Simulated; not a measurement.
# AlN: field-gradient calculation

The run: field-gradient calculation of AlN (P6₃mc, 4 atoms in the cell). Method and program: DFT, r2SCAN, plane waves, PAW, no spin polarisation.

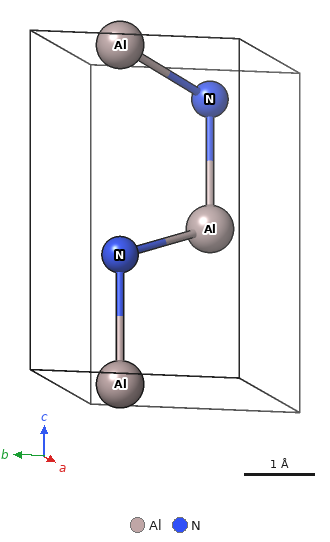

*The input geometry (ball-and-stick view of the cell of the calculation, seen at an oblique angle).*

Near neighbours in the crystal (not all of them lie inside the picture): Al has 4 N at 1.89 to 1.90 Å; N has 4 Al at 1.89 to 1.90 Å.

## Summary

```json
{"quantity": "outcome", "value": "converged"}
{"quantity": "space group (tolerance 0.01 Å)", "value": "P6₃mc (186)"}
{"quantity": "electrons treated", "value": "16"}
{"quantity": "free energy", "value": "−1856.9774 eV"}
{"quantity": "Fermi energy", "value": "9.304 eV"}
{"quantity": "gap on the k-point mesh", "value": "4.83 eV"}
{"quantity": "pressure", "value": "−1.45 GPa"}
{"quantity": "field gradient V_zz (10²¹ V/m²)", "value": "Al 0.46, Al 0.46, N −0.0332, N −0.0332"}
{"quantity": "largest force (length of the vector), held atoms and coordinates included", "value": "0.010 eV/Å"}
{"quantity": "hardware", "value": "1 thread of AMD EPYC (Zen 5), 64 GiB of memory available, shared host"}
{"quantity": "wall time", "value": "4.6 s"}
{"quantity": "peak memory", "value": "0.53 GiB"}
```

## Notes

Settings chosen away from the usual ones: hamiltonian.xc = "r2scan", kpoints.mp_grid.grid = [15, 15, 9].

## The input
```yaml
crystal:
  lattice:
    - [3.113, 0.0, 0.0]
    - [-1.5565, 2.695937082, 0.0]
    - [0.0, 0.0, 4.981]
  atoms:
    - { symbol: Al, position: [0.3333333333, 0.6666666667, -0.0009850668] }
    - { symbol: Al, position: [0.6666666667, 0.3333333333, 0.4990149332] }
    - { symbol: "N", position: [0.3333333333, 0.6666666667, 0.3809850668] }
    - { symbol: "N", position: [0.6666666667, 0.3333333333, 0.8809850668] }
kpoints:
  mp_grid: { grid: [15, 15, 9] }
scf:
  occupations: { method: fermi_dirac, width: 0.02 }
hamiltonian:
  xc: r2scan
  pseudopotentials: { kind: paw, frozen_core: stored }
output:
  forces: true
  stress: true
  populations: true
  efg: { quadrupole_moments_barn: { Al: 0.1466, "N": 0.02044 } }
```

Run as:
```bash
dft run input.yaml --threads 1 --pin off --max-ram 3072MiB --backend cpu --events-out ev --progress --plain --runs-dir out
```

## Output
```
Engine: dft, x86_64-unknown-linux-gnu
Pseudopotentials: kind: paw
Pseudopotential: Al, paw, valence charge 3, recommended cutoff 500 eV (meta_gga), Al.paw
Pseudopotential: N, paw, valence charge 5, recommended cutoff 500 eV (meta_gga), N.paw
Functional definition: r2SCAN
  parameter k0 = 0.174
  parameter k1 = 0.065
  parameter a1 = 4.9479
  exchange = r2scan_x(k0 = k0, k1 = k1, a1 = a1)
  correlation = r2scan_c
Crystal: 4 atoms, lattice volume = 41.803 Å³
Basis set: ecut = 500 eV, 1087 PW (Γ), exchange–correlation on 96×96×160 points (64 copies of the dense FFT grid, shifted against one another)
Bands: 12, of which v1, the nominal top of the filled ones, is band 8 counted from 1 (7 counted from 0)
Symmetry: 12 space group operations
Space group: P63mc (ITA 186), of the structure as read, at distance tolerance 3.5e-5 Å
k-points: 135 of 2025 (time reversal used)
Non-local potential: Al, projectors of the file, l = 0: 2, l = 1: 2, l = 2: 1
Non-local potential: N, projectors of the file, l = 0: 2, l = 1: 2, l = 2: 1
PAW form: soft (Blöchl's): semilocal exchange-correlation on the pseudo side does not see the compensation charge
PAW frozen core: Al, as the file was generated: the input asks for it (`frozen_core: stored`)
PAW frozen core: N, as the file was generated: the input asks for it (`frozen_core: stored`)
PAW one-centre angular grid: Al, 302 points (default); XC on 160 Gauss nodes
PAW one-centre angular grid: N, 302 points (default); XC on 160 Gauss nodes
Initial density: superposition of atomic densities (neutral atoms: chi_scale 0, normalization atom), corrected by the library's trained network
Initial wavefunctions: pseudopotential atomic-orbital guess
Functional: x = r2scan, c = r2scan; τ floored in thin density (d = 2e-4 eV/Å³)
SCF iter   1: F=—  HF=-1856.836320 eV  |F-HF|=—  |Δ(HF+E_count)|=         —  Δρ=6.26e-3  dr2=1.61e-2  dr2_τ=3.09e-1  ethr=1.77e-3  ⟨swp⟩=6.3  Hψ=11292  notcnv=0
preconditioner: auto → none  [insulator: Δε(μ)=4.728 eV  Ē_g=14.190 eV  σ=0.020 eV  W_gap=1.00  n_scr=2 (ndim 8)  ℏωp=23.0 eV  f_vac=0.000  D(μ)=0.00/eV (n_scr^D=0)  ε∞_Penn≈3.6]
SCF iter   2: F=—  HF=-1856.977585 eV  |F-HF|=—  |Δ(HF+E_count)|=   1.41e-1  Δρ=4.36e-3  dr2=3.61e-3  dr2_τ=2.60e-4  ethr=1.00e-4  ⟨swp⟩=3.0  Hψ=4836  notcnv=0
SCF iter   3: F=—  HF=-1856.977365 eV  |F-HF|=—  |Δ(HF+E_count)|=   2.20e-4  Δρ=5.98e-4  dr2=1.05e-4  dr2_τ=5.16e-5  ethr=2.25e-5  ⟨swp⟩=2.0  Hψ=2160  notcnv=0
SCF iter   4: F=—  HF=-1856.977361 eV  |F-HF|=—  |Δ(HF+E_count)|=   4.44e-6  Δρ=1.63e-4  dr2=1.15e-5  dr2_τ=6.77e-7  ethr=6.58e-7  ⟨swp⟩=2.1  Hψ=2529  notcnv=0
SCF iter   5: F=—  HF=-1856.977357 eV  |F-HF|=—  |Δ(HF+E_count)|=   3.07e-6  Δρ=6.43e-5  dr2=2.06e-6  dr2_τ=1.66e-7  ethr=7.20e-8  ⟨swp⟩=2.0  Hψ=2671  notcnv=0
SCF iter   6: F=—  HF=-1856.977357 eV  |F-HF|=—  |Δ(HF+E_count)|=   8.45e-8  Δρ=3.32e-5  dr2=5.46e-7  dr2_τ=8.61e-9  ethr=1.29e-8  ⟨swp⟩=2.0  Hψ=2377  notcnv=0
SCF iter   7: F=-1856.977357 eV  HF=-1856.977357 eV  |F-HF|=2.56e-8  |Δ(HF+E_count)|=   7.27e-8  Δρ=9.61e-6  dr2=4.55e-8  dr2_τ=8.60e-10  ethr=6.25e-10  ⟨swp⟩=2.4  Hψ=5986  notcnv=0
SCF 1 converged in 7 iterations: F = -1856.977357 eV  dr2 = 4.55e-8
  greatest PAW one-centre occupation: 0.793 electrons in one spin orbital (limit 2), on the N atom at site 3 (counted from 0), in its partial waves of l = 0
```

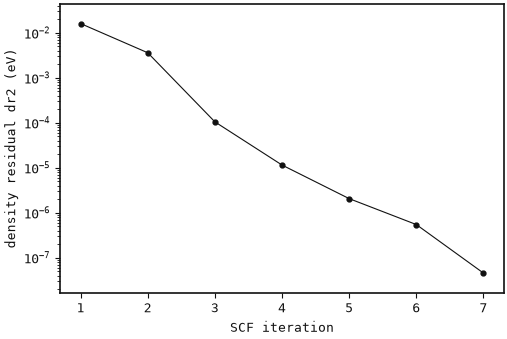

*Convergence of the self-consistent field: density residual dr2 against the SCF iteration.*

The residual falls at every step.

```
SCF converged after 7 iterations
Free energy (F): -1856.977357 eV
Harris-Foulkes:  -1856.977357 eV  (|F-HF|=2.56e-8)
Internal energy: -1856.977357 eV  (E = F + TS)
E sigma→0 (E₀):  -1856.977357 eV
Fermi energy:    9.304076 eV
--- Per-component energies (eV) ---
  E_band       = 22.321087
  E_kinetic    = 320.878854
  E_local      = -449.564157  (includes V_loc(G=0)·N_el)
  E_nonlocal   = 108.420856
  E_hartree    = 157.560694
  E_xc         = -197.673649
  E_vxc        = -238.284535  (∫ρ·V_xc dr)
  E_paw        = -1204.930909  (= ΣΔE_a)
  E_vpaw       = -47.045588  (= ΣTr[D̂ρ^β])
  E_aug_tail   = 0.000038  (compensation charges beyond the density's cutoff)
  E_vtau       = 12.799034  (kinetic-family band-sum trace: ∫τ·v_τ [+ j·A + Jᵃ·Aᵃ] dr)
  E_ewald      = -591.669086
  E_smearing   = -0.000000  (= −TS)
  E_closure    = -0.000000  (closes the sum)
  Σ components = -1856.977357   (vs F -1856.977357, Δ=0.00e0)
--- Forces (eV/Å), atoms counted from 1 ---
  atom   1  Al     0.00000000    -0.00000000     0.00935933
  atom   2  Al     0.00000000     0.00000000     0.00935933
  atom   3  N     -0.00000000     0.00000000    -0.00951265
  atom   4  N     -0.00000000    -0.00000000    -0.00951265
  max |Σ_I F_I| component: 3.07e-4 eV/Å
--- Stress (GPa, compression-positive) ---
       -1.622470       0.000000      -0.000000
        0.000000      -1.622470       0.000000
       -0.000000       0.000000      -1.094686
  P = ⅓ Tr σ = -1.4465 GPa (-14.465 kbar)
--- PAW observables at the nuclei: V_zz in 10²¹ V/m², potentials from the cell's mean, atoms counted from 1 ---
  atom   1  Al V_zz =    +0.460160   η = 0.0000   by run symmetry: allowed   C_q = +1.6312 MHz
            electrostatic potential = -1230.805164 V   contact ρ = none
  atom   2  Al V_zz =    +0.460160   η = 0.0000   by run symmetry: allowed   C_q = +1.6312 MHz
            electrostatic potential = -1230.805164 V   contact ρ = none
  atom   3  N  V_zz =    -0.033201   η = 0.0000   by run symmetry: allowed   C_q = -0.0164 MHz
            electrostatic potential = -516.598492 V   contact ρ = none
  atom   4  N  V_zz =    -0.033201   η = 0.0000   by run symmetry: allowed   C_q = -0.0164 MHz
            electrostatic potential = -516.598492 V   contact ρ = none
--- Band table (eV; the first three rows and the last of 135) ---
  k-point 0: bands = ["-9.0842", "-6.9768", "0.8238", "5.9749", "5.9749", "6.6428", "6.6428", "6.8801", "11.7067", "14.3276", "18.4409", "18.8599"]
  k-point 1: bands = ["-9.0367", "-7.0676", "0.9905", "5.9939", "5.9939", "6.5978", "6.6215", "6.6215", "11.9431", "14.3574", "18.3526", "18.8375"]
  k-point 2: bands = ["-8.8961", "-7.3128", "1.4615", "5.8898", "6.0490", "6.0490", "6.5606", "6.5606", "12.5118", "14.4188", "18.1437", "18.8139"]
  k-point 134: bands = ["-6.5971", "-6.5971", "2.0238", "2.0238", "2.7744", "3.1638", "6.0227", "6.0227", "14.6909", "15.2883", "15.5325", "15.5325"]
--- Löwdin populations: 4 sites ---
  site symbol       q [e]
     0     Al      1.8519
     1     Al      1.8519
     2      N      6.0781
     3      N      6.0781
  spilling = 0.008749 (of n_electrons = 16.000000)
```

## File populations.tsv
```
# site	symbol	l	j	q
# orbitals = lowdin
# n_electrons = 16.000000
# spilling = 0.008749
0	Al	0_3S	-	0.535369
0	Al	1_3P	-	1.316559
1	Al	0_3S	-	0.535369
1	Al	1_3P	-	1.316559
2	N	0_2S	-	1.404105
2	N	1_2P	-	4.673977
3	N	0_2S	-	1.404105
3	N	1_2P	-	4.673977
```
